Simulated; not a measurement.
# Levels of theory for the phonons of MnSi (P2_13)

Wanted: the same phonon run on MnSi (P2_13) at several levels of theory.

Method: DFT PBEsol, scalar-relativistic, plane waves, PAW, in the first sound run; inputs show where later runs differ.

**What experiment says.**

“A Raman study of the temperature and magnetic field dependence of electronic and lattice properties in MnSi” (2014, arxiv:1401.2003) reports for MnSi, cubic B20, by Raman scattering, 532.3 nm (cleaved single crystal, RRR about 100, 17 K): Raman mode (E (lower)) 196.9 ± 0.2 cm⁻¹ [measured in the helimagnetic phase below TC]; Raman mode (E (upper)) 323.4 ± 0.2 cm⁻¹ [measured in the helimagnetic phase below TC].

The database entry behind the starting cell differs from later determinations by our own check (0.1 to 0.3 % short, probably kX units), so it need not match the best structure at ambient conditions.

## (1) The starting structure

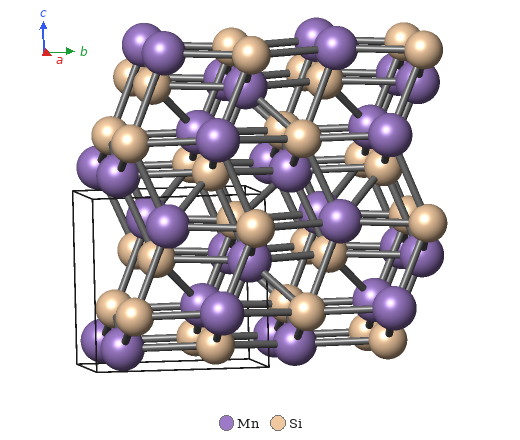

Start, viewed slightly off an axis; manganese light purple, silicon light orange. 2×2×2 cells are drawn.

## (2) Coarse relaxation

The start is far from rest, so a relaxation with loose tolerances brings it close first.

input.yaml

```yaml
crystal:
  lattice:
    - [4.548, 0.0, 0.0]
    - [0.0, 4.548, 0.0]
    - [0.0, 0.0, 4.548]
  atoms:
    - { symbol: Mn, position: [0.138, 0.138, 0.138], spin: 1.11 }
    - { symbol: Mn, position: [0.362, 0.862, 0.638], spin: 1.11 }
    - { symbol: Mn, position: [0.638, 0.362, 0.862], spin: 1.11 }
    - { symbol: Mn, position: [0.862, 0.638, 0.362], spin: 1.11 }
    - { symbol: Si, position: [0.846, 0.846, 0.846] }
    - { symbol: Si, position: [0.654, 0.154, 0.346] }
    - { symbol: Si, position: [0.346, 0.654, 0.154] }
    - { symbol: Si, position: [0.154, 0.346, 0.654] }
kpoints:
  mp_grid: { grid: [4, 4, 4] }
hamiltonian:
  xc: pbesol
scf:
  occupations: { method: gaussian, width: 0.1 }
output:
  forces: true
  stress: true
  eigenvalues: true
  populations: true
magnetization:
  spin_polarized: true
relax:
  adjacent_minimum: "off"
  f_tol: 0.05
  max_steps: 80
  cell: { stress_tol: 0.5 }
```

Launch:

```console
dft run input.yaml --threads 16 --pin off --max-ram 61440MiB --backend cuda --events-out ev --progress --plain --runs-dir out
```

Numbers of over 12 decimals in the logs are rounded to 6 here.

The program printed:

```text
The last accepted step is kept in <dir> (removed where the run ends without a failure and the disk answers)
Engine: dft, aarch64-unknown-linux-gnu
Pseudopotentials: kind: paw
Pseudopotential: Mn, paw, valence charge 15, recommended cutoff 420 eV (normal), Mn.paw
Pseudopotential: Si, paw, valence charge 4, recommended cutoff 420 eV (normal), Si.paw
Functional definition: PBEsol
  exchange = pbesol_x
  correlation = pbesol_c
concurrent solve slots: 12 of 16 are kept, ahead of what memory takes: no pass of the eigensolver takes more rounds on 12
[...]
- { symbol: Si, position: [0.845496, 0.845496, 0.845496] }
    - { symbol: Si, position: [0.654504, 0.154504, 0.345496] }
    - { symbol: Si, position: [0.345496, 0.654504, 0.154504] }
    - { symbol: Si, position: [0.154504, 0.345496, 0.654504] }
--- Löwdin populations: 8 sites ---
  site symbol       q [e]    m [muB]
     0     Mn     14.7050     1.0504
     1     Mn     14.7050     1.0504
     2     Mn     14.7050     1.0504
     3     Mn     14.7050     1.0504
     4     Si      4.0556    -0.0824
     5     Si      4.0556    -0.0824
     6     Si      4.0556    -0.0824
     7     Si      4.0556    -0.0824
  spilling = 0.012595 (of n_electrons = 76.000000)
```

It took 3.3 s on 1 × NVIDIA GB200 with 16 threads of Arm Neoverse V2, shared host; peak memory 1.1 GiB.

The steps of the relaxation:

| step | energy less that of the first step (eV) | largest force component (eV/Å) | pressure (GPa) | volume (Å³) |
| --- | --- | --- | --- | --- |
| 1 | 0.0000 | 0.1603 | -10.64 | 94.07 |
| 2 | -0.1479 | 0.0855 | -3.56 | 90.85 |
| 3 | -0.1655 | 0.0032 | 0.32 | 89.36 |
| 4 | -0.1644 | 0.0032 | 0.31 | 89.36 |

The log counts 1 steps on a newly chosen plane-wave basis, not all of them marked here; energy and pressure can jump at such steps.

Forces are held to the 12 operations that the run works with; a distortion that breaks them can't arise in this run.

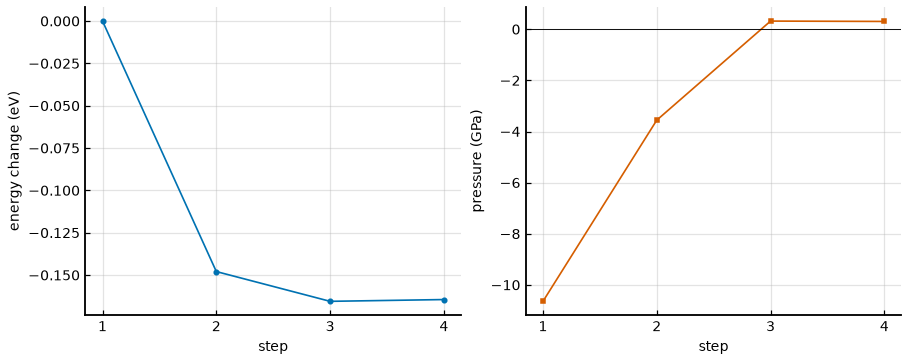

Energy and pressure along the relaxation.

| conventional cell, symmetrised | before | after | change |
| --- | --- | --- | --- |
| a (Å) | 4.548 | 4.471 | -1.7 % |
| b (Å) | 4.548 | 4.471 | -1.7 % |
| c (Å) | 4.548 | 4.471 | -1.7 % |
| volume (Å³/atom) | 11.76 | 11.17 | -5.0 % |

Final coordinates:

```cif
data_structure
_symmetry_space_group_name_H-M 'P 1'
_symmetry_Int_Tables_number 1
_cell_length_a 4.4707
_cell_length_b 4.4707
_cell_length_c 4.4707
_cell_angle_alpha 90.000
_cell_angle_beta 90.000
_cell_angle_gamma 90.000
_cell_volume 89.36
loop_
_atom_site_label
_atom_site_type_symbol
_atom_site_fract_x
_atom_site_fract_y
_atom_site_fract_z
_atom_site_occupancy
Mn1 Mn 0.13710 0.13710 0.13710 1
Mn2 Mn 0.36290 0.86290 0.63710 1
Mn3 Mn 0.63710 0.36290 0.86290 1
Mn4 Mn 0.86290 0.63710 0.36290 1
Si5 Si 0.84550 0.84550 0.84550 1
Si6 Si 0.65450 0.15450 0.34550 1
Si7 Si 0.34550 0.65450 0.15450 1
Si8 Si 0.15450 0.34550 0.65450 1
```

This step gave:

```yaml
magnetization: 3.875 μB
absolute_magnetization: 4.372 μB
site_moments: 0.9582, 0.9582, 0.9582, 0.9582, -0.03115, -0.03115, -0.03115, -0.03115 μB
pressure: 0.3056 GPa
volume_per_atom: 11.17 Å³
gap_on_the_k_mesh: 0 eV
```

In this step the volume went from 11.76 to 11.17 Å³/atom.

## (3) Relaxation

The cell and atoms are relaxed, since residual forces and stress would shift the frequencies.

input.yaml

```yaml
crystal:
  lattice:
    - [4.4706854119, 0.0, 0.0]
    - [0.0, 4.4706854119, 0.0]
    - [0.0, 0.0, 4.4706854119]
  atoms:
    - { symbol: Mn, position: [0.1371017508, 0.1371017508, 0.1371017508], spin: 1.05 }
    - { symbol: Mn, position: [0.3628982492, 0.8628982492, 0.6371017508], spin: 1.05 }
    - { symbol: Mn, position: [0.6371017508, 0.3628982492, 0.8628982492], spin: 1.05 }
    - { symbol: Mn, position: [0.8628982492, 0.6371017508, 0.3628982492], spin: 1.05 }
    - { symbol: Si, position: [0.8454960211, 0.8454960211, 0.8454960211] }
    - { symbol: Si, position: [0.6545039789, 0.1545039789, 0.3454960211] }
    - { symbol: Si, position: [0.3454960211, 0.6545039789, 0.1545039789] }
    - { symbol: Si, position: [0.1545039789, 0.3454960211, 0.6545039789] }
kpoints:
  mp_grid: { grid: [8, 8, 8] }
hamiltonian:
  xc: pbesol
scf:
  occupations: { method: gaussian, width: 0.1 }
output:
  forces: true
  stress: true
  eigenvalues: true
  populations: true
magnetization:
  spin_polarized: true
relax:
  adjacent_minimum: "off"
  f_tol: 0.005
  max_steps: 80
  cell: { stress_tol: 0.05 }
```

The program printed:

```text
[...]
GPU FFT provider: cuFFT
GPU libraries: cuBLAS 13.8.1, cuFFT 12.4.0, cuSOLVER 12.3.2
[...]
Crystal: 8 atoms, lattice volume = 89.356 Å³
Basis set: ecut = 420 eV, 1743 PW (Γ), exchange–correlation on 60×60×60 points (8 copies of the dense FFT grid, shifted against one another)
[...]
--- Löwdin populations: 8 sites ---
  site symbol       q [e]    m [muB]
     0     Mn     14.7080     1.0007
     1     Mn     14.7080     1.0007
     2     Mn     14.7080     1.0007
     3     Mn     14.7080     1.0007
     4     Si      4.0534    -0.0817
     5     Si      4.0534    -0.0817
     6     Si      4.0534    -0.0817
     7     Si      4.0534    -0.0817
  spilling = 0.012559 (of n_electrons = 76.000000)
[key lines of the parts left out:]
SCF converged after 6 iterations
Magnetization: 3.6750 μB (39.8375 up, 36.1625 down)
Free energy (F): -17965.504076 eV
Fermi energy:    16.535903 eV
P = ⅓ Tr σ = -0.0001 GPa (-0.001 kbar)
```

Run time: 4 s. Hardware: 1 × NVIDIA GB200 with 16 threads; peak memory 1.1 GiB; 15 s of CPU time.

Little changed from the start: no atom moved by 0.005 Å and no cell edge by 0.1 %.

Numbers from this step:

```yaml
magnetization: 3.675 μB
absolute_magnetization: 4.167 μB
site_moments: 0.9127, 0.9127, 0.9127, 0.9127, -0.03088, -0.03088, -0.03088, -0.03088 μB
pressure: -1.38e-4 GPa
```

In this step the volume went from 11.17 to 11.17 Å³/atom.

## (4) Tight relaxation

Phonons need a cell at rest on their own settings, so the relaxation is repeated with tight tolerances on forces and stress on the k mesh and occupations of the first response run.

input.yaml

```yaml
crystal:
  lattice:
    - [4.4707804587, 0.0, 0.0]
    - [0.0, 4.4707804587, 0.0]
    - [0.0, 0.0, 4.4707804587]
  atoms:
    - { symbol: Mn, position: [0.1370475765, 0.1370475765, 0.1370475765], spin: 1.0 }
    - { symbol: Mn, position: [0.3629524235, 0.8629524235, 0.6370475765], spin: 1.0 }
    - { symbol: Mn, position: [0.6370475765, 0.3629524235, 0.8629524235], spin: 1.0 }
    - { symbol: Mn, position: [0.8629524235, 0.6370475765, 0.3629524235], spin: 1.0 }
    - { symbol: Si, position: [0.8453678831, 0.8453678831, 0.8453678831] }
    - { symbol: Si, position: [0.6546321169, 0.1546321169, 0.3453678831] }
    - { symbol: Si, position: [0.3453678831, 0.6546321169, 0.1546321169] }
    - { symbol: Si, position: [0.1546321169, 0.3453678831, 0.6546321169] }
kpoints:
  mp_grid: { grid: [8, 8, 8] }
hamiltonian:
  xc: pbesol
scf:
  occupations: { method: gaussian, width: 0.15 }
output:
  forces: true
  stress: true
  eigenvalues: true
  populations: true
magnetization:
  spin_polarized: true
relax:
  adjacent_minimum: "off"
  f_tol: 0.001
  max_steps: 60
  cell: { stress_tol: 0.01 }
```

The program printed:

```text
[...]
GPU FFT provider: cuFFT
GPU libraries: cuBLAS 13.8.1, cuFFT 12.4.0, cuSOLVER 12.3.2
[...]
Crystal: 8 atoms, lattice volume = 89.361 Å³
Basis set: ecut = 420 eV, 1743 PW (Γ), exchange–correlation on 60×60×60 points (8 copies of the dense FFT grid, shifted against one another)
[...]
--- Löwdin populations: 8 sites ---
  site symbol       q [e]    m [muB]
     0     Mn     14.7093     0.9785
     1     Mn     14.7093     0.9785
     2     Mn     14.7093     0.9785
     3     Mn     14.7093     0.9785
     4     Si      4.0523    -0.0804
     5     Si      4.0523    -0.0804
     6     Si      4.0523    -0.0804
     7     Si      4.0523    -0.0804
  spilling = 0.012551 (of n_electrons = 76.000000)
[key lines of the parts left out:]
SCF converged after 8 iterations
Magnetization: 3.5904 μB (39.7952 up, 36.2048 down)
Free energy (F): -17965.520015 eV
Fermi energy:    16.541970 eV
P = ⅓ Tr σ = 0.0000 GPa (0.000 kbar)
```

The job ended after 4.2 s (1 × NVIDIA GB200 with 16 threads; peak memory 1.1 GiB; 16 s of CPU time).

Little changed from the start: no atom moved by 0.005 Å and no cell edge by 0.1 %.

Numbers from this step:

| Quantity | Value |
| --- | --- |
| magnetization | 3.590 μB |
| absolute magnetization | 4.073 μB |
| site moments | 0.8923, 0.8923, 0.8923, 0.8923, -0.03035, -0.03035, -0.03035, -0.03035 μB |
| pressure | 4.42e-5 GPa |

The largest force component left is 0.015 meV/Å and the pressure is 0.000 GPa, within the tolerances set. The cell now holds 11.17 Å³/atom.

## (5) Phonons at this level, level PBEsol, PAW

Phonons at the base level, against which the other rungs are read.

input.yaml

```yaml
crystal:
  lattice:
    - [4.47020341, 0.0, 0.0]
    - [0.0, 4.47020341, 0.0]
    - [0.0, 0.0, 4.47020341]
  atoms:
    - { symbol: Mn, position: [0.1370917753, 0.1370917753, 0.1370917753], spin: 0.98 }
    - { symbol: Mn, position: [0.3629082247, 0.8629082247, 0.6370917753], spin: 0.98 }
    - { symbol: Mn, position: [0.6370917753, 0.3629082247, 0.8629082247], spin: 0.98 }
    - { symbol: Mn, position: [0.8629082247, 0.6370917753, 0.3629082247], spin: 0.98 }
    - { symbol: Si, position: [0.8453578294, 0.8453578294, 0.8453578294] }
    - { symbol: Si, position: [0.6546421706, 0.1546421706, 0.3453578294] }
    - { symbol: Si, position: [0.3453578294, 0.6546421706, 0.1546421706] }
    - { symbol: Si, position: [0.1546421706, 0.3453578294, 0.6546421706] }
kpoints:
  mp_grid: { grid: [8, 8, 8] }
hamiltonian:
  xc: pbesol
scf:
  occupations: { method: gaussian, width: 0.15 }
output:
  eigenvalues: true
  populations: true
magnetization:
  spin_polarized: true
phonons:
  method: dfpt
```

The program printed:

```text
[...]
Crystal: 8 atoms, lattice volume = 89.327 Å³
Basis set: ecut = 420 eV, 1743 PW (Γ), exchange–correlation on 60×60×60 points (8 copies of the dense FFT grid, shifted against one another)
Bands: 48, of which v1, the nominal top of the filled ones, is band 38 counted from 1 (37 counted from 0)
Symmetry: 12 space group operations
[...]
k-points: 45 of 512 (time reversal used)
[...]
Starting moments: Σ|m| = 3.92 μB on 4 of 8 sites
[...]
GPU buffer pool allocated for 27000 grid points (all kernels)
[...]
SCF 1 converged in 12 iterations: F = -17965.520015 eV  dr2 = 4.49e-9
[...]
a single point of the input's cell can leave the moments in the input for a lower state (scf.lower_state_search): this run first made a single point of its cell. This run's own SCFs start from the density of the state that the single point found, with the moments in the input. The single point stayed on the moments in the input.
[...]
GPU FFT provider: cuFFT
GPU libraries: cuBLAS 13.8.1, cuFFT 12.4.0, cuSOLVER 12.3.2
[...]
k-points: 260 of 512 (irreducible under 1 space group operation, time reversal used)
[...]
Stability of the state it starts from, as read at its close in the collinear treatment: not read negative (Ritz values of 1 − χ₀K, real part plus size of imaginary part, from 0.58 to 0.89, by its mixing steps under the symmetry group of the SCF that read it); its run was given moments
[...]
GPU buffer pool allocated for 27000 grid points (all kernels)
[...]
SCF iter   5: F=-17965.520015 eV  HF=-17965.520015 eV  |F-HF|=0.00e0  |Δ(HF+E_count)|=  7.28e-12  Δρ=2.85e-8 (↑2.85e-8 ↓1.97e-8)  dr2=6.20e-13  dr2_m=3.95e-14  M=3.590 μB ∫|m|=4.073 μB  ethr=1.00e-12  ⟨swp⟩=4.8  Hψ=121838  notcnv=0
SCF 2 converged in 5 iterations: F = -17965.520015 eV  dr2 = 6.20e-13
[...]
NSCF: frozen V_eff on 45 k-points, pencils in batches of 32, up to order 192
[...]
NSCF: frozen V_eff on 45 k-points
[...]
DFPT response loops at q = (0, 0, 0) (fractional): preconditioner auto → Kerker (q_TF=auto, 2.656 Å⁻¹) (partly filled bands, converged f_vac=0.000); β = 1.00, the filter's whole step (`scf.mixing.beta` (0.30) is not read by the response loops under this deck's `scf.mixing.preconditioner`; to damp them name `kerker` or `kerker_dos`, under which they read `scf.mixing.beta`, and type it under 1.00, their step now; both keys bind the ground state too); Anderson in place of MSR1
SCF converged after 5 iterations
Magnetization: 3.5904 μB (39.7952 up, 36.2048 down)
Absolute magnetization: 4.0733 μB (∫|ρ↑−ρ↓|, with the PAW one-centre terms)
[...]
Per-site moments (μB) at R_I (Å): [(0.892261, 0.931749), (0.892261, 0.931749), (0.892261, 0.931749), (0.892261, 0.931749), (-0.030353, 0.931749), (-0.030353, 0.931749), (-0.030353, 0.931749), (-0.030353, 0.931749)]
Free energy (F): -17965.520015 eV
[...]
Internal energy: -17965.460801 eV  (E = F + TS)
E sigma→0 (E₀):  -17965.490408 eV
Entropy (-TS):   -0.059214 eV (-7.402 meV/atom)
Fermi energy:    16.541970 eV
[...]
--- Band table (eV; the first three rows and the last of 520) ---
  k-point 0 ↑: bands = [... 34 lower, 14.5823, 16.2656, 16.2656, 16.2656, 16.3553, 16.3553, 17.4358, 17.4358, ... 6 higher]
  k-point 1 ↑: bands = [... 34 lower, 14.8049, 16.1047, 16.1060, 16.3231, 16.3575, 16.4935, 17.2143, 17.3902, ... 6 higher]
  k-point 2 ↑: bands = [... 34 lower, 14.9365, 15.7761, 16.0188, 16.2278, 16.3726, 16.6236, 17.0226, 17.2596, ... 6 higher]
  k-point 259 ↓: bands = [... 34 lower, 16.5519, 16.5519, 16.7346, 16.7346, 16.7346, 16.7346, 17.8642, 17.8642, ... 6 higher]
--- Phonons (Γ-DFPT): 2 representative perturbations + reference (Σ response iterations 18) ---
  ASR residual: 7.870e-6 → 0.000e0 eV/Å²; symmetrization residual: 1.624e-11 eV/Å²
  ASR residual per site (eV/Å²): 7.87e-6 7.87e-6 7.87e-6 7.87e-6 1.92e-6 1.92e-6 1.92e-6 1.92e-6
  Γ frequencies (cm⁻¹): 0.00 0.00 0.00 214.58 214.58 219.44 219.44 219.44 258.49 258.49 258.49 292.97 342.71 342.71 342.71 347.12 347.12 355.74 355.74 355.74 421.03 480.51 480.51 480.51
  non-analytic LO–TO correction: not included (Born effective charges unavailable; polar crystals: no LO–TO splitting at Γ)
--- Löwdin populations: 8 sites ---
  site symbol       q [e]    m [muB]
     0     Mn     14.7093     0.9785
     1     Mn     14.7093     0.9785
     2     Mn     14.7093     0.9785
     3     Mn     14.7093     0.9785
     4     Si      4.0523    -0.0804
     5     Si      4.0523    -0.0804
     6     Si      4.0523    -0.0804
     7     Si      4.0523    -0.0804
  spilling = 0.012551 (of n_electrons = 76.000000)
```

Wall time 9 s (1 × NVIDIA GB200 with 16 threads); peak memory 3.7 GiB; 42 s of CPU time.

Numbers from this step:

```yaml
sum_rule_residual_before_enforcement: 7.87e-6 eV/Å²
point_group: 23
highest_optical_mode_at_the_zone_centre_no_lo_to_term: 480.5 cm⁻¹
lowest_optical_zone_centre_mode: 214.6 cm⁻¹
```

Patterns of degenerate modes are one choice out of their space. Modes at Γ, with each element's share of the kinetic energy:

| mode | frequency (cm⁻¹) | symmetry | Mn % | Si % |
| --- | --- | --- | --- | --- |
| 1 | 0.0 | acoustic | 66 | 34 |
| 2 | 0.0 | acoustic | 66 | 34 |
| 3 | 0.0 | acoustic | 66 | 34 |
| 4 | 214.6 | E | 50 | 50 |
| 5 | 214.6 | E | 50 | 50 |
| 6 | 219.4 | T | 66 | 34 |
| 7 | 219.4 | T | 66 | 34 |
| 8 | 219.4 | T | 66 | 34 |
| 9 | 258.5 | T | 76 | 24 |
| 10 | 258.5 | T | 76 | 24 |
| 11 | 258.5 | T | 76 | 24 |
| 12 | 293.0 | A | 97 | 3 |
| 13 | 342.7 | T | 42 | 58 |
| 14 | 342.7 | T | 42 | 58 |
| 15 | 342.7 | T | 42 | 58 |
| 16 | 347.1 | E | 50 | 50 |
| 17 | 347.1 | E | 50 | 50 |
| 18 | 355.7 | T | 26 | 74 |
| 19 | 355.7 | T | 26 | 74 |
| 20 | 355.7 | T | 26 | 74 |
| 21 | 421.0 | A | 3 | 97 |
| 22 | 480.5 | T | 23 | 77 |
| 23 | 480.5 | T | 23 | 77 |
| 24 | 480.5 | T | 23 | 77 |

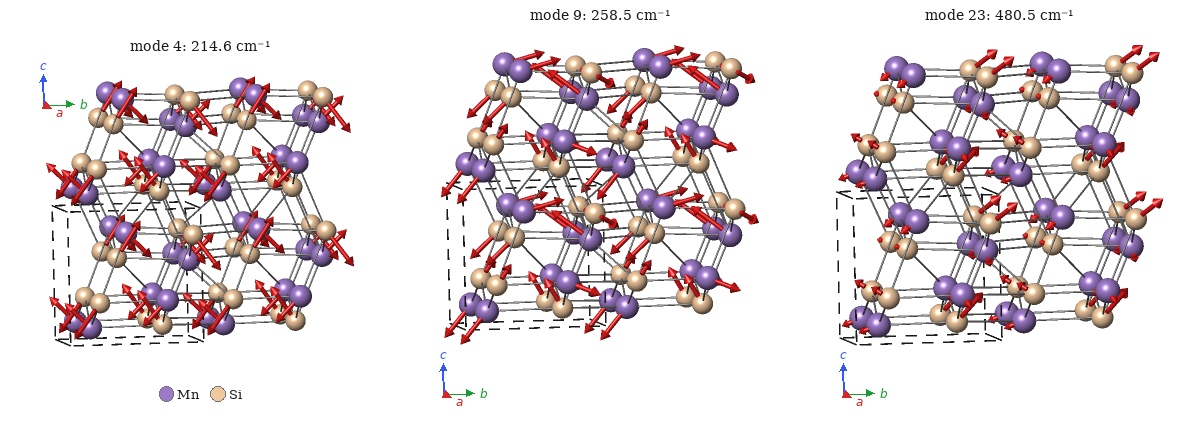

Displacement patterns of modes 4, 9 and 23 at Γ; arrows are exaggerated. 2×2×2 cells are drawn.

Acoustic zeros apart, the lowest mode solved is real, 215 cm⁻¹.

(Continued in part 2 of 3.)

[Logs are printed without paths, hosts, clocks, repeated set-up lines and the standing remarks that a program may print on its own settings, such as how far it seeks lower states.]

[Hosts, paths, dates, database ids (printed as entryN), source tags and the programs' standing remarks are cut or masked in the printed files.]
